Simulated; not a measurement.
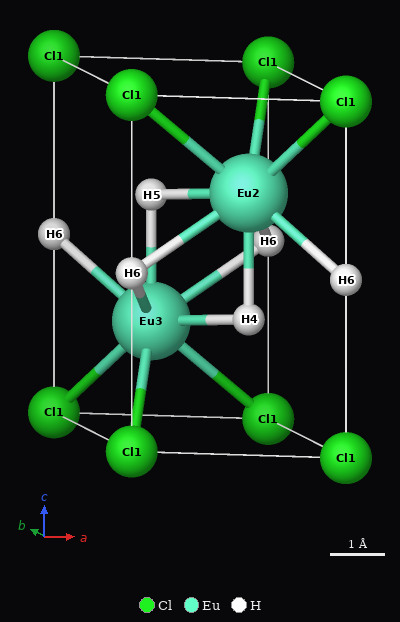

*The structure as given in the input (ball-and-stick view of the cell of the calculation, seen slightly off an axis; atoms are numbered from 1 in the order of the input). An atom can appear more than once, as a periodic image.*

## Eu2H3Cl: single-point calculation

Eu2H3Cl (6 atoms in the cell), computed with DFT PBEsol+U, scalar-relativistic, plane waves, PAW, Ueff = 5 eV on Eu f, spin-polarised.

The structure derives from a Materials Project entry. Figures and captions count atoms from 1; the log counts them from 0 in places.

Input:
```yaml
crystal:
  lattice:
    - [4.04518356, 0.0, 0.0]
    - [-2.02259178, 3.50323173, 0.0]
    - [0.0, 0.0, 6.77746667]
  atoms:
    - { symbol: Cl, position: [0.0, 0.0, 0.0] }
    - { symbol: Eu, position: [0.6666666667, 0.3333333333, 0.70069754], spin: 7.0 }
    - { symbol: Eu, position: [0.3333333333, 0.6666666667, 0.29930246], spin: 7.0 }
    - { symbol: H, position: [0.6666666667, 0.3333333333, 0.34621883] }
    - { symbol: H, position: [0.3333333333, 0.6666666667, 0.65378117] }
    - { symbol: H, position: [0.0, 0.0, 0.5] }
basis:
  ecutwfc: 420
kpoints:
  mp_grid: { grid: [6, 6, 4] }
hamiltonian:
  xc: pbesol
  hubbard: { sites: [{ species: Eu, l: f, u_eff: 5.0 }] }
scf:
  occupations: { method: gaussian, width: 0.1 }
  lower_state_search: "off"
output:
  forces: true
  stress: true
  eigenvalues: true
  populations: true
  hubbard: { sites: [{ species: Eu, l: f }] }
magnetization:
  spin_polarized: true
```

Machine: 8 threads of Arm Neoverse V1, 24 GiB of memory available, shared host.

Command:
```bash
dft run input.yaml --threads 8 --pin off --max-ram 14336MiB --backend cpu --events-out ev --progress --plain --runs-dir out
```

Log:
```
Cl: projections on atomic orbitals take those of the free atom [Ne] 3s2 3p5, of charge +0.00 (hamiltonian.pseudopotentials.projection_atoms); the dataset's partial waves leave at most 2.1e-7 of an orbital's norm unspanned inside its sphere
Eu: projections on atomic orbitals take those of the free atom [Kr 4d10] 4f7 5s2 5p6 5d0 6s2, of charge +0.00 (hamiltonian.pseudopotentials.projection_atoms); the dataset's partial waves leave at most 1.0e-3 of an orbital's norm unspanned inside its sphere
H: projections on atomic orbitals take those of the free atom 1s1, of charge +0.00 (hamiltonian.pseudopotentials.projection_atoms); the dataset's partial waves leave at most 1.2e-11 of an orbital's norm unspanned inside its sphere
Engine: dft, aarch64-unknown-linux-gnu
Pseudopotentials: kind: paw
Pseudopotential: Cl, paw, valence charge 7, recommended cutoff 420 eV (normal), Cl.paw
Pseudopotential: Eu, paw, valence charge 17, recommended cutoff 420 eV (normal), Eu.paw
Pseudopotential: H, paw, valence charge 1, recommended cutoff 420 eV (normal), H.paw
Functional definition: PBEsol
  exchange = pbesol_x
  correlation = pbesol_c
Crystal: 6 atoms, lattice volume = 96.045 Å³
Basis set: ecut = 420 eV, 1883 PW (Γ), exchange–correlation on 60×60×96 points (8 copies of the dense FFT grid, shifted against one another)
Bands: 35, of which v1, the nominal top of the filled ones, is band 22 counted from 1 (21 counted from 0)
Symmetry: 12 space group operations
Space group: P-3m1 (ITA 164), of the structure as read, at distance tolerance 4.6e-5 Å
Magnetic group: BNS 164.85 (UNI 1315), of the structure as read, at distance tolerance 4.6e-5 Å
k-points: 24 of 144
Non-local potential: Cl, projectors of the file, l = 0: 2, l = 1: 2, l = 2: 2
Non-local potential: Eu, projectors of the file, l = 0: 3, l = 1: 2, l = 2: 2, l = 3: 3
Non-local potential: H, projectors of the file, l = 0: 2, l = 1: 1
PAW form: soft (Blöchl's): semilocal exchange-correlation on the pseudo side does not see the compensation charge
PAW frozen core: Cl, regenerated for the run's functional, and the local potential with it (the file was generated under x = pbe(κ = 0.804, μ = 0.2195149727645171), c = pbe(β = 0.06672455060314922))
PAW frozen core: Eu, regenerated for the run's functional, and the local potential with it (the file was generated under x = pbe(κ = 0.804, μ = 0.2195149727645171), c = pbe(β = 0.06672455060314922))
PAW one-centre angular grid: Cl, 110 points (default); XC on 64 Gauss nodes
PAW one-centre angular grid: Eu, 590 points (default); XC on 64 Gauss nodes
PAW one-centre angular grid: H, 110 points (default); XC on 64 Gauss nodes
Initial density: superposition of atomic densities (chi_scale 0.1, normalization cell, long waves kept (reshape's long-wave potential 0.83 eV rms))
Starting moments: Σ|m| = 14 μB on 2 of 6 sites
Initial wavefunctions: pseudopotential atomic-orbital guess
Functional: x = pbesol(κ = 0.804, μ = 0.12345679012345678), c = pbesol(β = 0.046)
SCF iter   1: F=—  HF=-18443.435017 eV  |F-HF|=—  |Δ(HF+E_count)|=         —  Δρ=3.07e-1 (↑3.07e-1 ↓2.20e-1)  dr2=2.00e1  dr2_m=6.00e1  M=14.000 μB ∫|m|=14.642 μB  β_m=1.00  ethr=3.10e-3  ⟨swp⟩=5.4  Hψ=6904  notcnv=0
preconditioner: auto → Resta (q_TF=auto, 2.395 Å⁻¹)  ε∞=4.8  [insulator: Δε(μ)=1.111 eV  Ē_g=12.360 eV  σ=0.100 eV  W_gap=1.00  n_scr=22 (ndim 8)  ℏωp=24.0 eV  f_vac=0.000  D(μ)=0.00/eV (n_scr^D=0)  ε∞_Penn≈4.8]
spin=Collinear: Resta preconditioning applied to the charge; magnetization (m = ρ↑ − ρ↓) channel mixes plain (no charge-response kernel on spin).
SCF iter   2: F=—  HF=-18427.877755 eV  |F-HF|=—  |Δ(HF+E_count)|=    1.56e1  Δρ=6.04e-2 (↑6.04e-2 ↓2.87e-2)  dr2=6.44e0  dr2_m=1.29e0  M=14.000 μB ∫|m|=14.348 μB  β_m=1.00  ethr=3.10e-3  ⟨swp⟩=3.7  Hψ=4926  notcnv=0  defer=79
SCF iter   3: F=—  HF=-18431.534767 eV  |F-HF|=—  |Δ(HF+E_count)|=    3.66e0  Δρ=1.22e-2 (↑1.22e-2 ↓9.24e-3)  dr2=1.10e0  dr2_m=1.15e-2  M=14.000 μB ∫|m|=14.235 μB  β_m=1.00  ethr=3.10e-3  ⟨swp⟩=5.6  Hψ=4674  notcnv=0  defer=146
SCF iter   4: F=—  HF=-18436.591149 eV  |F-HF|=—  |Δ(HF+E_count)|=    5.06e0  Δρ=9.42e-3 (↑9.42e-3 ↓6.52e-3)  dr2=1.82e-1  dr2_m=1.33e-2  M=14.000 μB ∫|m|=14.213 μB  β_m=0.30  ethr=2.50e-3  ⟨swp⟩=5.0  Hψ=4513  notcnv=0  defer=146
SCF iter   5: F=—  HF=-18440.185495 eV  |F-HF|=—  |Δ(HF+E_count)|=    3.59e0  Δρ=6.02e-3 (↑2.81e-3 ↓6.02e-3)  dr2=6.21e-2  dr2_m=9.23e-3  M=14.000 μB ∫|m|=14.209 μB  β_m=0.30  ethr=4.13e-4  ⟨swp⟩=3.5  Hψ=3917  notcnv=0  defer=144
SCF iter   6: F=—  HF=-18441.448877 eV  |F-HF|=—  |Δ(HF+E_count)|=    1.26e0  Δρ=6.84e-3 (↑6.84e-3 ↓4.73e-3)  dr2=1.15e-2  dr2_m=2.69e-2  M=14.000 μB ∫|m|=14.197 μB  β_m=0.30  ethr=1.41e-4  ⟨swp⟩=5.1  Hψ=4119  notcnv=0  defer=150
SCF iter   7: F=—  HF=-18442.092123 eV  |F-HF|=—  |Δ(HF+E_count)|=   6.43e-1  Δρ=4.54e-3 (↑3.39e-3 ↓4.54e-3)  dr2=4.61e-3  dr2_m=1.29e-2  M=14.000 μB ∫|m|=14.199 μB  β_m=0.30  ethr=2.61e-5  ⟨swp⟩=2.2  Hψ=3426  notcnv=0  defer=146
SCF iter   8: F=—  HF=-18442.391563 eV  |F-HF|=—  |Δ(HF+E_count)|=   2.99e-1  Δρ=4.20e-3 (↑4.20e-3 ↓3.44e-3)  dr2=1.07e-3  dr2_m=1.27e-2  M=14.000 μB ∫|m|=14.196 μB  β_m=0.30  ethr=1.05e-5  ⟨swp⟩=3.4  Hψ=3228  notcnv=0  defer=148
SCF iter   9: F=—  HF=-18442.530282 eV  |F-HF|=—  |Δ(HF+E_count)|=   1.39e-1  Δρ=2.98e-3 (↑2.37e-3 ↓2.98e-3)  dr2=4.29e-4  dr2_m=6.22e-3  M=14.000 μB ∫|m|=14.197 μB  β_m=0.30  ethr=2.43e-6  ⟨swp⟩=2.1  Hψ=2899  notcnv=0  defer=146
SCF iter  10: F=—  HF=-18442.598483 eV  |F-HF|=—  |Δ(HF+E_count)|=   6.82e-2  Δρ=2.34e-3 (↑2.12e-3 ↓2.34e-3)  dr2=7.31e-5  dr2_m=4.38e-3  M=14.000 μB ∫|m|=14.197 μB  β_m=0.30  ethr=9.75e-7  ⟨swp⟩=2.0  Hψ=3195  notcnv=0  defer=146
Mixer restart at iter 10: flushing history
spin-set hold released at iteration 10 (site moments contracting): the magnetisation degrees of freedom join the quasi-Newton model from the next iteration; the mixer history was flushed
SCF iter  11: F=—  HF=-18442.632468 eV  |F-HF|=—  |Δ(HF+E_count)|=   3.40e-2  Δρ=1.87e-3 (↑1.70e-3 ↓1.87e-3)  dr2=4.10e-5  dr2_m=2.79e-3  M=14.000 μB ∫|m|=14.198 μB  β_m=0.64  ethr=1.66e-7  ⟨swp⟩=2.6  Hψ=3033  notcnv=0  defer=148
SCF iter  12: F=—  HF=-18442.667501 eV  |F-HF|=—  |Δ(HF+E_count)|=   3.50e-2  Δρ=4.70e-4 (↑4.70e-4 ↓3.16e-4)  dr2=1.79e-5  dr2_m=1.35e-4  M=14.000 μB ∫|m|=14.199 μB  β_m=0.82  ethr=9.31e-8  ⟨swp⟩=3.3  Hψ=4109  notcnv=0  defer=149
SCF iter  13: F=—  HF=-18442.667572 eV  |F-HF|=—  |Δ(HF+E_count)|=   7.10e-5  Δρ=1.09e-4 (↑1.09e-4 ↓7.97e-5)  dr2=2.26e-5  dr2_m=1.60e-6  M=14.000 μB ∫|m|=14.200 μB  β_m=0.72  ethr=4.08e-8  ⟨swp⟩=2.3  Hψ=2906  notcnv=0  defer=148
SCF iter  14: F=—  HF=-18442.667563 eV  |F-HF|=—  |Δ(HF+E_count)|=   8.60e-6  Δρ=1.15e-4 (↑1.15e-4 ↓1.71e-5)  dr2=7.46e-6  dr2_m=3.67e-6  M=14.000 μB ∫|m|=14.200 μB  β_m=0.61  ethr=4.08e-8  ⟨swp⟩=2.0  Hψ=2674  notcnv=0  defer=148
SCF iter  15: F=—  HF=-18442.667560 eV  |F-HF|=—  |Δ(HF+E_count)|=   2.90e-6  Δρ=4.67e-5 (↑4.67e-5 ↓7.79e-6)  dr2=1.24e-6  dr2_m=6.23e-7  M=14.000 μB ∫|m|=14.200 μB  β_m=0.78  ethr=1.70e-8  ⟨swp⟩=2.0  Hψ=2119  notcnv=0  defer=148
SCF iter  16: F=—  HF=-18442.667560 eV  |F-HF|=—  |Δ(HF+E_count)|=   5.52e-7  Δρ=9.23e-6 (↑9.23e-6 ↓1.83e-6)  dr2=4.51e-8  dr2_m=2.53e-8  M=14.000 μB ∫|m|=14.201 μB  β_m=0.89  ethr=2.27e-10  ⟨swp⟩=14.7  Hψ=11401  notcnv=0
SCF iter  17: F=-18442.667560 eV  HF=-18442.667560 eV  |F-HF|=9.82e-10  |Δ(HF+E_count)|=   2.29e-8  Δρ=1.26e-6 (↑1.26e-6 ↓2.79e-7)  dr2=8.56e-10  dr2_m=4.56e-10  M=14.000 μB ∫|m|=14.201 μB  ethr=1.02e-10  ⟨swp⟩=5.0  Hψ=5418  notcnv=0
SCF 1 converged in 17 iterations: F = -18442.667560 eV  dr2 = 8.56e-10
  greatest PAW one-centre occupation: 1.000 electrons in one spin orbital (limit 2), on the Eu atom at site 2 (counted from 0), in its partial waves of l = 0
```

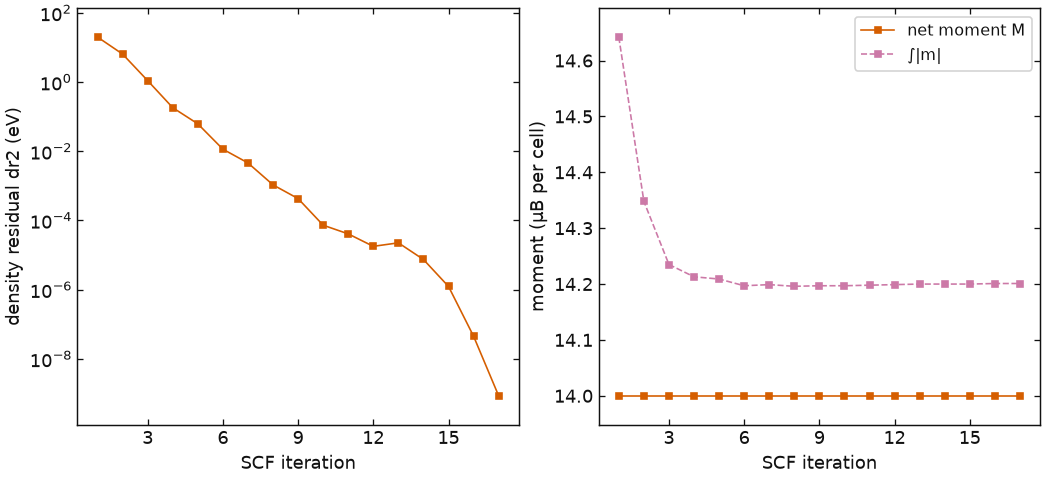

*Convergence of the self-consistent field: density residual dr2 and magnetic moment against the SCF iteration.*

The residual falls almost steadily, with no more than small rises. The net moment stays at 14.0 μB per cell.

```
SCF converged after 17 iterations
Magnetization: 14.0000 μB (29.0000 up, 15.0000 down)
Absolute magnetization: 14.2006 μB (∫|ρ↑−ρ↓|, with the PAW one-centre terms)
Spin contamination: 0.0166 ħ² per cell (⟨S²⟩ above its minimum at these occupations)
Per-site moments (μB) at R_I (Å): [(-0.014507824610169417, 1.276043670944147), (6.6448793656493335, 0.9722766670838007), (6.6448793656493335, 0.9722766670838007), (-0.008345298112128006, 0.9722766670838007), (-0.008345298112127511, 0.9722766670838007), (-0.017778633626147254, 1.054966765930918)]
Free energy (F): -18442.667560 eV
Harris-Foulkes:  -18442.667560 eV  (|F-HF|=9.82e-10)
Internal energy: -18442.667555 eV  (E = F + TS)
E sigma→0 (E₀):  -18442.667557 eV
Entropy (-TS):   -0.000005 eV (-0.001 meV/atom)
Fermi energy:    10.541224 eV
--- Per-component energies (eV) ---
  E_band       = -58.573543
  E_kinetic    = 903.358663
  E_local      = -4333.997326  (includes V_loc(G=0)·N_el)
  E_nonlocal   = 997.160054
  E_hartree    = 1713.254705
  E_xc         = -483.979135
  E_vxc        = -560.297689  (∫ρ·V_xc dr)
  E_hubbard    = 0.258359  (on-site DFT+U / exact-exchange correction)
  E_vhub       = -34.377005  (the Hubbard potential's part of the band-sum identity)
  E_paw        = -13224.966213  (= ΣΔE_a)
  E_vpaw       = -456.928259  (= ΣTr[D̂ρ^β])
  E_aug_tail   = -0.003226  (compensation charges beyond the density's cutoff)
  E_ewald      = -4015.005530
  E_core_change = 1.252094  (= ΣΔE_core)
  E_smearing   = -0.000005  (= −TS)
  E_closure    = -0.000000  (closes the sum)
  Σ components = -18442.667560   (vs F -18442.667560, Δ=0.00e0)
--- Forces (eV/Å), atoms counted from 1 ---
  atom   1  Cl    -0.00000000    -0.00000000     0.00000000
  atom   2  Eu    -0.00000000    -0.00000000     0.06112207
  atom   3  Eu     0.00000000     0.00000000    -0.06112207
  atom   4  H      0.00000000     0.00000000     0.03009170
  atom   5  H     -0.00000000    -0.00000000    -0.03009170
  atom   6  H     -0.00000000     0.00000000     0.00000000
  max |Σ_I F_I| component: 5.78e-19 eV/Å
--- Stress (GPa, compression-positive) ---
       -1.638489      -0.000000       0.000000
        0.000000      -1.638489       0.000000
        0.000000       0.000000      -1.486682
  P = ⅓ Tr σ = -1.5879 GPa (-15.879 kbar)
--- Band table (eV; the first three rows and the last of 48) ---
  k-point 0 ↑: bands = ["-30.8298", "-30.7759", "-10.1869", "-9.5894", "-9.5894", "-9.5653", "-9.4851", "-9.4851", "-7.2543", "3.4731", "3.6684", "4.6665", "4.6665", "5.7892", "7.3806", "8.0392", "8.0427", "8.0427", "8.0511", "8.0511", "8.1082", "8.1387", "8.1387", "8.2492", "8.2628", "8.2859", "8.2859", "8.5392", "10.0994", "11.4426", "11.4426", "11.4955", "11.6637", "11.6637", "12.8640"]
  k-point 1 ↑: bands = ["-30.8289", "-30.7768", "-10.1231", "-9.6554", "-9.5885", "-9.5885", "-9.4861", "-9.4861", "-7.2195", "2.9061", "4.4558", "4.6608", "4.6608", "5.6808", "7.3831", "8.0254", "8.0254", "8.0536", "8.0674", "8.0674", "8.1175", "8.1685", "8.1685", "8.2412", "8.2412", "8.2494", "8.2626", "8.4205", "10.1787", "11.3141", "11.3141", "11.3689", "11.8741", "11.8741", "12.7710"]
  k-point 2 ↑: bands = ["-30.8280", "-30.7776", "-10.0207", "-9.7830", "-9.5875", "-9.5875", "-9.4870", "-9.4870", "-7.1857", "2.6650", "4.6553", "4.6553", "5.2056", "5.2925", "7.3854", "8.0104", "8.0104", "8.0654", "8.1059", "8.1059", "8.1440", "8.1743", "8.1743", "8.1978", "8.1978", "8.2496", "8.2623", "8.2801", "10.3312", "11.0365", "11.1666", "11.1666", "12.2938", "12.2938", "12.6480"]
  k-point 23 ↓: bands = ["-27.6771", "-27.6771", "-7.9349", "-7.7491", "-7.7491", "-7.6104", "-7.2433", "-7.2433", "-6.6211", "3.9415", "3.9415", "4.1914", "6.4193", "6.5018", "6.5018", "12.2829", "12.2829", "12.9651", "14.1818", "14.1818", "14.5093", "15.1186", "15.1186", "15.1396", "17.2007", "17.5685", "17.5685", "17.6916", "17.7012", "17.7012", "17.7569", "17.7569", "17.7611", "17.8265", "17.8414"]
Occupation matrices written to [file]
--- Löwdin populations: 6 sites ---
  site symbol       q [e]    m [muB]
     0     Cl      7.1020    -0.0274
     1     Eu     16.7485     7.0677
     2     Eu     16.7485     7.0677
     3      H      1.1282    -0.0351
     4      H      1.1282    -0.0351
     5      H      1.1051    -0.0451
  spilling = 0.000898 (of n_electrons = 44.000000)
--- Occupation matrices: 2 shells (run DFT+U table (all-electron-ortho-atomic); ε = 1.50e-4) ---
  Eu1 f_4F: site group C3v (3m)
  Eu1 f_4F up     Tr n = 6.9634  λ = 0.993 0.993 0.994 0.995 0.996 0.996 0.996  [2× xz2 0.34 E(1.00) | x(x2-3y2) 1.00 A2(1.00) | z3 0.52 A1(1.00) | 3× z(x2-y2) 0.22 E(0.67)]
  Eu1 f_4F dn     Tr n = 0.0153  λ = 0.000 0.001 0.001 0.002 0.002 0.003 0.005  [x(x2-3y2) 1.00 A2(1.00) | 2× xz2 0.42 E(1.00) | 2× z(x2-y2) 0.42 E(1.00) | z3 1.00 A1(1.00) | y(3x2-y2) 1.00 A1(1.00)]
  Eu2 f_4F: site group C3v (3m)
  Eu2 f_4F up     Tr n = 6.9634  λ = 0.993 0.993 0.994 0.995 0.996 0.996 0.996  [2× xz2 0.34 E(1.00) | x(x2-3y2) 1.00 A2(1.00) | z3 0.52 A1(1.00) | 3× z(x2-y2) 0.22 E(0.67)]
  Eu2 f_4F dn     Tr n = 0.0153  λ = 0.000 0.001 0.001 0.002 0.002 0.003 0.005  [x(x2-3y2) 1.00 A2(1.00) | 2× xz2 0.42 E(1.00) | 2× z(x2-y2) 0.42 E(1.00) | z3 1.00 A1(1.00) | y(3x2-y2) 1.00 A1(1.00)]
  Tr n, λ and their labels are of the run-group-symmetrised matrices; stabiliser: 12 of 24 elements of G0×{1,Θ} (closed), max defect 4.1e-15 at τ = 3.2e-5
```

File populations.tsv:
```
# site	symbol	l	j	q_up	q_dn
# orbitals = lowdin
# n_electrons = 44.000000
# spilling = 0.000898
# projection_atom_Cl: [Ne] 3s2 3p5
# projection_atom_Eu: [Kr 4d10] 4f7 5s2 5p6 5d0 6s2
# projection_atom_H: 1s1
0	Cl	0_3S	-	0.883603	0.884869
0	Cl	1_3P	-	2.653662	2.679816
1	Eu	0_5S	-	0.969255	0.971831
1	Eu	0_6S	-	0.181552	0.166196
1	Eu	1_5P	-	2.987889	2.980278
1	Eu	2_5D	-	0.800786	0.701974
1	Eu	3_4F	-	6.968660	0.020115
2	Eu	0_5S	-	0.969255	0.971831
2	Eu	0_6S	-	0.181552	0.166196
2	Eu	1_5P	-	2.987889	2.980278
2	Eu	2_5D	-	0.800786	0.701974
2	Eu	3_4F	-	6.968660	0.020115
3	H	0_1S	-	0.546543	0.581640
4	H	0_1S	-	0.546543	0.581640
5	H	0_1S	-	0.530001	0.575099
```

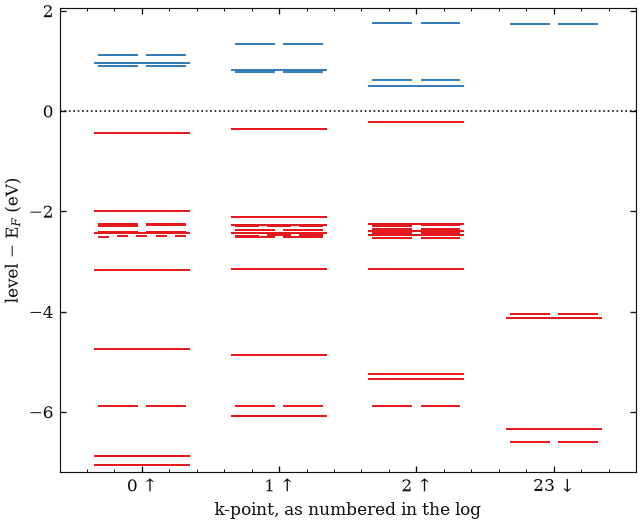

*Kohn–Sham levels near the Fermi level (dotted) at the few k-points that the log prints; levels within 0.02 eV of each other stand side by side.*

Among these points the highest filled and lowest empty levels are 0.71 eV apart; the gap on the full mesh, 0.44 eV, has an edge at a point that isn't printed.

Summary:

- outcome: converged
- space group (tolerance 0.01 Å): P-3m1 (164)
- electrons treated: 44
- free energy: −18442.6676 eV
- Fermi energy: 10.541 eV
- gap on the k-point mesh: 0.44 eV
- net moment of the cell: 14.00 μB
- integrated absolute moment: 14.20 μB
- pressure: −1.59 GPa
- largest force (length of the vector): 0.061 eV/Å
- wall time: 3.8 s (CPU time 25 s)
- peak memory: 0.66 GiB

Remarks:

The electronic state found may not be the lowest one. DFT+U on an f shell has many self-consistent states, and spin–orbit coupling is left out here.
